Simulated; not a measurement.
# Geometry relaxation, with input and output: CH5AlN2 (part 1 of 2)

The run: geometry relaxation of CH5AlN2, SMILES C=[N][AlH][NH2]. Method and program: RKS PBE-D4/def2-SVP.

The geometry: force-field start. Figures and captions count atoms from 1; the log counts them from 0 in places.

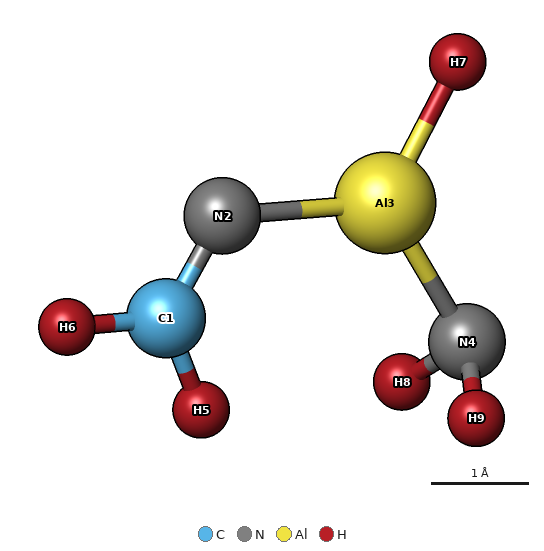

*The starting structure (ball-and-stick view, seen at a tilt; atoms are numbered from 1 in the order of the input). Sticks mark near contacts.*

Bond lengths as drawn: Al–H 1.65 Å, Al–N 1.82 to 1.89 Å, C–H 1.10 to 1.15 Å, C–N 1.22 Å and H–N 1.07 to 1.11 Å.

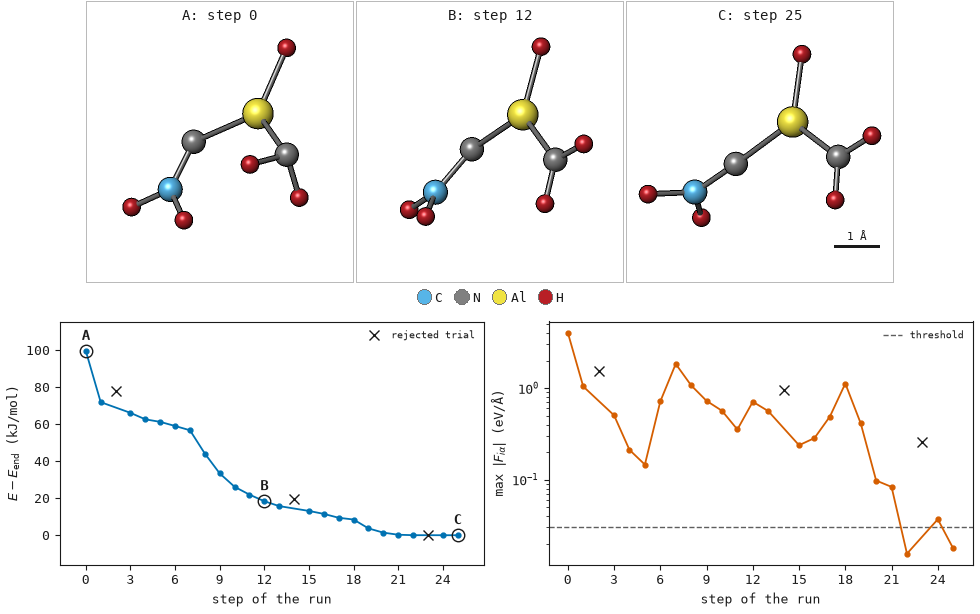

*Frames of the relaxation (ball-and-stick view, seen at an oblique angle) above the curves, on which the letters mark them (the first geometry is step 0 here and step 1 in the log).*

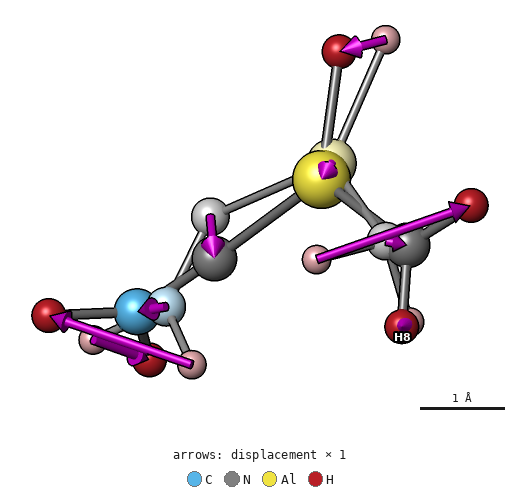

*Start (faint) and end (solid) with the displacements as pink arrows, at true length (ball-and-stick view, seen at an oblique angle). The two geometries are laid on each other by the best rigid fit.*

The largest move after the best rigid fit is that of H9, 1.96 Å. Largest moves by element: H 1.96 Å, N 0.72 Å, C 0.46 Å, Al 0.34 Å. Among the contacts that change: N2–Al3 1.894 → 1.774 Å, N4–H9 1.107 → 1.022 Å, Al3–H7 1.649 → 1.588 Å, N4–H8 1.071 → 1.022 Å. Among the angles that change: C1–N2–Al3 121.0° → 178.2°, Al3–N4–H8 105.9° → 126.2°, Al3–N4–H9 109.7° → 123.8°. Over 25 geometry steps the energy falls by 99.6 kJ/mol. Largest force component: 4 eV/Å at the start, 0.018 eV/Å at the end. The line search rejected the trial steps at points 2, 14, 23 (counted from 0) and went back. (Atoms are counted from 1 in the order of the input.)

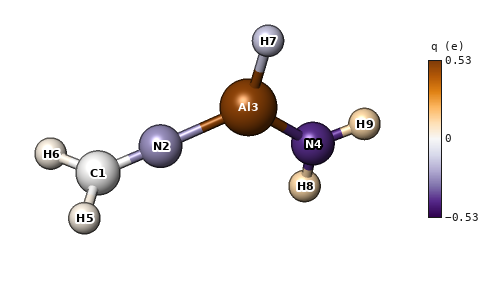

*Mulliken charges, as the colour of each atom (ball-and-stick view, seen at a tilt; atoms are numbered from 1 in the order of the input).*

By element: C 0.00, N −0.41 to −0.26, Al +0.50 and H −0.15 to +0.12 e.

These pictures come from the run below.

Input file:
```yaml
crystal:
  periodic: [false, false, false]
  atoms:
    - {symbol: C, position_ang: [-0.137200, 1.613400, -0.620100]}
    - {symbol: N, position_ang: [0.900300, 0.978100, -0.604400]}
    - {symbol: Al, position_ang: [0.952700, -0.788900, 0.075500]}
    - {symbol: N, position_ang: [-0.517900, -1.611300, 0.772300]}
    - {symbol: H, position_ang: [-1.115700, 1.237200, -0.275000]}
    - {symbol: H, position_ang: [-0.181600, 2.680000, -1.038000]}
    - {symbol: H, position_ang: [2.399200, -1.579400, 0.100900]}
    - {symbol: H, position_ang: [-1.258800, -1.593800, -0.000900]}
    - {symbol: H, position_ang: [-0.952500, -0.981700, 1.572700]}
basis:
  gaussian: {orbitals: def2-SVP}
hamiltonian: {xc: pbe, dispersion: d4}
relax: {f_tol: 0.03, max_steps: 200}
```

Launched with:
```bash
dft run in.yaml --threads 2 --pin off --events-out ev --progress --plain --max-ram 4352MiB
```

Output:
```
Functional definition: PBE
  name "PBE"
  cite "Perdew, Burke & Ernzerhof, Phys. Rev. Lett. 77, 3865 (1996) doi:10.1103/PhysRevLett.77.3865"
  parent pbe
  parameter kappa = 0.804
  parameter beta = 0.06672455060314922
  exchange = pbe_x(kappa = kappa, mu = beta*pi^2/3)
  correlation = pbe_c(beta = beta)
985 factors; their error is unknown
mean field evaluation 1: about -10666.4866 eV, gradient 8.1e1 eV
mean field evaluation 2: about -10595.6149 eV, gradient 1.6e2 eV
mean field evaluation 4: about -10679.4895 eV, gradient 2.6e1 eV
mean field evaluation 8: about -10681.0512 eV, gradient 7.9e-2 eV
mean field evaluation 16: about -10680.9932 eV, gradient 1.9e-5 eV
mean field -10680.99322438 eV, -392.5192611586 hartree, gradient 1.9e-5 eV, S^2 0.000000; 0 other end points of the search recorded, 0 dependent functions left out
the calculation of the forces begins
reference -10680.99326274 eV, -392.5192625684 hartree; 19, 19 occupied and 66, 66 virtual orbitals, 985 factors
relax step   1: F+E_penalty+E_count = -10681.14374077 eV  Δ(F+E_penalty+E_count) = +0.000e0 eV  max|allowed force component| = 4.049e0 eV/Å  Δτ_max = 0.0000 Å  (27 SCF iters, accepted)
these checks for a lower state are left out or cut short: starts, cluster_reference, orbital_swaps, neighbouring_geometries, increment
985 factors; their error is unknown
mean field -10681.28064313 eV, -392.5298236031 hartree, gradient 7.9e-6 eV, S^2 0.000000; 0 other end points of the search recorded, 0 dependent functions left out
[... from here on the field's lines of each further geometry are left out, up to the last ...]
relax step   2: F+E_penalty+E_count = -10681.43029754 eV  Δ(F+E_penalty+E_count) = -2.866e-1 eV  max|allowed force component| = 1.043e0 eV/Å  Δτ_max = 0.0912 Å  (30 SCF iters, accepted)
relax step   3: F+E_penalty+E_count = -10681.36910869 eV  Δ(F+E_penalty+E_count) = +6.119e-2 eV  max|allowed force component| = 1.535e0 eV/Å  Δτ_max = 0.1482 Å  (28 SCF iters, rejected (line search))
relax step   4: F+E_penalty+E_count = -10681.49033710 eV  Δ(F+E_penalty+E_count) = -6.004e-2 eV  max|allowed force component| = 5.048e-1 eV/Å  Δτ_max = 0.0741 Å  (31 SCF iters, accepted)
relax step   5: F+E_penalty+E_count = -10681.52664151 eV  Δ(F+E_penalty+E_count) = -3.630e-2 eV  max|allowed force component| = 2.116e-1 eV/Å  Δτ_max = 0.1000 Å  (29 SCF iters, accepted)
relax step   6: F+E_penalty+E_count = -10681.54080584 eV  Δ(F+E_penalty+E_count) = -1.416e-2 eV  max|allowed force component| = 1.460e-1 eV/Å  Δτ_max = 0.1500 Å  (28 SCF iters, accepted)
relax step   7: F+E_penalty+E_count = -10681.56387922 eV  Δ(F+E_penalty+E_count) = -2.307e-2 eV  max|allowed force component| = 7.160e-1 eV/Å  Δτ_max = 0.2000 Å  (35 SCF iters, accepted)
relax step   8: F+E_penalty+E_count = -10681.58781548 eV  Δ(F+E_penalty+E_count) = -2.394e-2 eV  max|allowed force component| = 1.840e0 eV/Å  Δτ_max = 0.1954 Å  (34 SCF iters, accepted)
relax step   9: F+E_penalty+E_count = -10681.71834314 eV  Δ(F+E_penalty+E_count) = -1.305e-1 eV  max|allowed force component| = 1.072e0 eV/Å  Δτ_max = 0.2000 Å  (29 SCF iters, accepted)
relax step  10: F+E_penalty+E_count = -10681.82951797 eV  Δ(F+E_penalty+E_count) = -1.112e-1 eV  max|allowed force component| = 7.260e-1 eV/Å  Δτ_max = 0.2000 Å  (35 SCF iters, accepted)
relax step  11: F+E_penalty+E_count = -10681.90448224 eV  Δ(F+E_penalty+E_count) = -7.496e-2 eV  max|allowed force component| = 5.657e-1 eV/Å  Δτ_max = 0.2000 Å  (29 SCF iters, accepted)
relax step  12: F+E_penalty+E_count = -10681.94843658 eV  Δ(F+E_penalty+E_count) = -4.395e-2 eV  max|allowed force component| = 3.533e-1 eV/Å  Δτ_max = 0.1994 Å  (35 SCF iters, accepted)
relax step  13: F+E_penalty+E_count = -10681.98541922 eV  Δ(F+E_penalty+E_count) = -3.698e-2 eV  max|allowed force component| = 7.101e-1 eV/Å  Δτ_max = 0.2000 Å  (35 SCF iters, accepted)
relax step  14: F+E_penalty+E_count = -10682.01270016 eV  Δ(F+E_penalty+E_count) = -2.728e-2 eV  max|allowed force component| = 5.615e-1 eV/Å  Δτ_max = 0.2000 Å  (35 SCF iters, accepted)
relax step  15: F+E_penalty+E_count = -10681.97262205 eV  Δ(F+E_penalty+E_count) = +4.008e-2 eV  max|allowed force component| = 9.533e-1 eV/Å  Δτ_max = 0.1949 Å  (29 SCF iters, rejected (line search))
relax step  16: F+E_penalty+E_count = -10682.03977835 eV  Δ(F+E_penalty+E_count) = -2.708e-2 eV  max|allowed force component| = 2.378e-1 eV/Å  Δτ_max = 0.0954 Å  (28 SCF iters, accepted)
relax step  17: F+E_penalty+E_count = -10682.05638813 eV  Δ(F+E_penalty+E_count) = -1.661e-2 eV  max|allowed force component| = 2.847e-1 eV/Å  Δτ_max = 0.0999 Å  (28 SCF iters, accepted)
relax step  18: F+E_penalty+E_count = -10682.07812288 eV  Δ(F+E_penalty+E_count) = -2.173e-2 eV  max|allowed force component| = 4.892e-1 eV/Å  Δτ_max = 0.1455 Å  (28 SCF iters, accepted)
relax step  19: F+E_penalty+E_count = -10682.08786301 eV  Δ(F+E_penalty+E_count) = -9.740e-3 eV  max|allowed force component| = 1.123e0 eV/Å  Δτ_max = 0.1909 Å  (29 SCF iters, accepted)
relax step  20: F+E_penalty+E_count = -10682.13758091 eV  Δ(F+E_penalty+E_count) = -4.972e-2 eV  max|allowed force component| = 4.120e-1 eV/Å  Δτ_max = 0.1999 Å  (28 SCF iters, accepted)
relax step  21: F+E_penalty+E_count = -10682.16137438 eV  Δ(F+E_penalty+E_count) = -2.379e-2 eV  max|allowed force component| = 9.781e-2 eV/Å  Δτ_max = 0.2000 Å  (34 SCF iters, accepted)
relax step  22: F+E_penalty+E_count = -10682.17312157 eV  Δ(F+E_penalty+E_count) = -1.175e-2 eV  max|allowed force component| = 8.331e-2 eV/Å  Δτ_max = 0.1744 Å  (29 SCF iters, accepted)
relax step  23: F+E_penalty+E_count = -10682.17558686 eV  Δ(F+E_penalty+E_count) = -2.465e-3 eV  max|allowed force component| = 1.553e-2 eV/Å  Δτ_max = 0.0571 Å  (29 SCF iters, accepted)
relax step  24: F+E_penalty+E_count = -10682.17234702 eV  Δ(F+E_penalty+E_count) = +3.240e-3 eV  max|allowed force component| = 2.567e-1 eV/Å  Δτ_max = 0.0516 Å  (28 SCF iters, rejected (line search))
relax step  25: F+E_penalty+E_count = -10682.17579839 eV  Δ(F+E_penalty+E_count) = -2.115e-4 eV  max|allowed force component| = 3.689e-2 eV/Å  Δτ_max = 0.0252 Å  (30 SCF iters, accepted)
the calculation of the forces begins
reference -10682.03440855 eV, -392.5575239711 hartree; 19, 19 occupied and 66, 66 virtual orbitals, 985 factors
relax step  26: F+E_penalty+E_count = -10682.17592366 eV  Δ(F+E_penalty+E_count) = -1.253e-4 eV  max|allowed force component| = 1.770e-2 eV/Å  Δτ_max = 0.0139 Å  (29 SCF iters, accepted)
985 factors; their error is unknown
mean field -10682.03437002 eV, -392.5575225551 hartree, gradient 1.3e-5 eV, S^2 0.000000; 1 other end points of the search recorded, 0 dependent functions left out
the calculation of the forces begins
reference -10682.03440855 eV, -392.5575239711 hartree; 19, 19 occupied and 66, 66 virtual orbitals, 985 factors
Total energy: -10682.17596219 eV, -392.5627259717 hartree
Atom 0 at    -0.059111     2.028396    -0.800306 Å, force    -0.003004     0.012051     0.004094 eV/Å
Atom 1 at     0.228716     0.896467    -0.340231 Å, force     0.005091    -0.016296     0.004490 eV/Å
Atom 2 at     0.684693    -0.681707     0.329227 Å, force     0.008081    -0.000687    -0.000171 eV/Å
Atom 3 at    -0.587614    -1.883927     0.669284 Å, force    -0.004771    -0.017698     0.006025 eV/Å
Atom 4 at    -0.288772     2.915956    -0.149952 Å, force    -0.003080     0.010559     0.003622 eV/Å
Atom 5 at    -0.111376     2.249770    -1.900942 Å, force     0.000068     0.000079    -0.013123 eV/Å
Atom 6 at     2.215700    -0.995803     0.608952 Å, force     0.001405     0.000710    -0.000553 eV/Å
Atom 7 at    -1.590499    -1.760713     0.518298 Å, force    -0.001785    -0.000889    -0.000181 eV/Å
Atom 8 at    -0.403237    -2.814839     1.048669 Å, force    -0.002005     0.012170    -0.004202 eV/Å
Dipole moment:    -0.286249     0.007368    -0.028538 e Å
```

Trajectory as extended XYZ (Å, eV, eV/Å), 26 frames, from step=1 to step=26:
```
9
Properties=species:S:1:pos:R:3:forces:R:3 step=1 energy=-10681.14374
C    -0.1372    1.6134   -0.6201   -3.1424   3.0838  -0.6577
N     0.9003    0.9781   -0.6044    4.0491  -3.1243   0.3081
Al    0.9527   -0.7889    0.0755    1.0349   0.2716  -0.0773
N    -0.5179   -1.6113    0.7723   -1.8007   1.4593   0.5983
H    -1.1157    1.2372   -0.2750   -0.8688  -0.1152   0.2692
H    -0.1816    2.6800   -1.0380   -0.0622  -0.4081   0.2458
H     2.3992   -1.5794    0.1009   -0.5983   0.3916  -0.0941
H    -1.2588   -1.5938   -0.0009    0.6305  -0.1171   1.1562
H    -0.9525   -0.9817    1.5727    0.7580  -1.4416  -1.7485
9
Properties=species:S:1:pos:R:3:forces:R:3 step=2 energy=-10681.43030
C    -0.1416    1.6191   -0.6908   -0.2512   1.0431   0.6680
N     0.9297    0.9499   -0.6042    0.3902  -0.7320  -0.0430
Al    0.9715   -0.7785    0.1212    0.0790   0.2356  -0.2598
N    -0.5204   -1.6175    0.7769   -0.7826   0.7498   0.1983
H    -1.1383    1.3132   -0.2594   -0.1209  -0.1510  -0.2602
H    -0.1412    2.7009   -1.0403   -0.0078  -0.4577  -0.1922
H     2.3756   -1.5241    0.0719   -0.0319   0.0320   0.0484
H    -1.2737   -1.6401    0.0505    0.3480  -0.1307   0.4061
H    -0.9731   -1.0692    1.5572    0.3772  -0.5891  -0.5657
9
Properties=species:S:1:pos:R:3:forces:R:3 step=3 energy=-10681.36911 accepted=F
C    -0.1068    1.7013   -0.5725    0.2940  -1.1170  -1.5352
N     0.9438    0.9376   -0.6082   -1.2301   1.0289   0.5534
Al    0.9666   -0.7799    0.1047   -0.3732   0.1694  -0.0284
N    -0.5227   -1.6196    0.7784    0.1594   0.1472  -0.4325
H    -1.1757    1.3337   -0.3189    0.8010   0.3978   0.3149
H    -0.1142    2.7074   -1.1211    0.1430  -0.4069   0.7304
H     2.3592   -1.4962    0.0613    0.2375  -0.1588   0.0252
H    -1.2944   -1.6953    0.0999    0.0358  -0.1703  -0.0949
H    -0.9673   -1.1355    1.5595   -0.0675   0.1096   0.4671
9
Properties=species:S:1:pos:R:3:forces:R:3 step=4 energy=-10681.49034
C    -0.1326    1.6596   -0.6800   -0.0623   0.5048   0.3462
N     0.9194    0.9511   -0.6008    0.1065  -0.3935   0.0065
Al    0.9557   -0.7734    0.1111    0.0599   0.1552  -0.1575
N    -0.5183   -1.6266    0.7818   -0.4425   0.4671   0.0654
H    -1.1518    1.3619   -0.2933   -0.0145  -0.0498  -0.1567
H    -0.1009    2.7225   -1.0652   -0.0179  -0.2874  -0.0745
H     2.3662   -1.5080    0.0701   -0.0365   0.0318   0.0261
H    -1.2811   -1.7074    0.0807    0.2017  -0.0900   0.2508
H    -0.9682   -1.1262    1.5787    0.2056  -0.3382  -0.3063
9
Properties=species:S:1:pos:R:3:forces:R:3 step=5 energy=-10681.52664
C    -0.1193    1.7037   -0.6784   -0.0243   0.1241   0.1074
N     0.9068    0.9561   -0.5939    0.0110  -0.1269   0.0111
Al    0.9399   -0.7626    0.1006   -0.0439   0.0468  -0.0254
N    -0.5192   -1.6251    0.7805   -0.1454   0.2116  -0.0183
H    -1.1594    1.4307   -0.3328    0.0222  -0.0301  -0.0461
H    -0.0549    2.7465   -1.0942    0.0186  -0.0810  -0.0249
H     2.3544   -1.4868    0.0665   -0.0220   0.0242   0.0038
H    -1.2934   -1.7980    0.1210    0.0890  -0.0491   0.0840
H    -0.9663   -1.2109    1.6138    0.0948  -0.1196  -0.0916
9
Properties=species:S:1:pos:R:3:forces:R:3 step=6 energy=-10681.54081
C    -0.0979    1.7356   -0.6921   -0.0397   0.0062   0.0108
N     0.9162    0.9738   -0.5880   -0.0431  -0.0245  -0.0084
Al    0.9045   -0.7390    0.1020    0.1460   0.0086  -0.0311
N    -0.5441   -1.5981    0.7660    0.0285   0.0656   0.0180
H    -1.1456    1.4667   -0.3719   -0.0057   0.0241  -0.0172
H    -0.0125    2.7670   -1.1251    0.0058   0.0070   0.0038
H     2.3293   -1.4411    0.0602   -0.0129  -0.0307   0.0332
H    -1.3206   -1.8668    0.1550   -0.0720  -0.0071  -0.0077
H    -0.9406   -1.3445    1.6770   -0.0068  -0.0494  -0.0014
```

The run behind this (9 atoms in its input) took 35 s of wall time on 2 threads of Arm Neoverse V1. The host was shared, and the program was a development build.
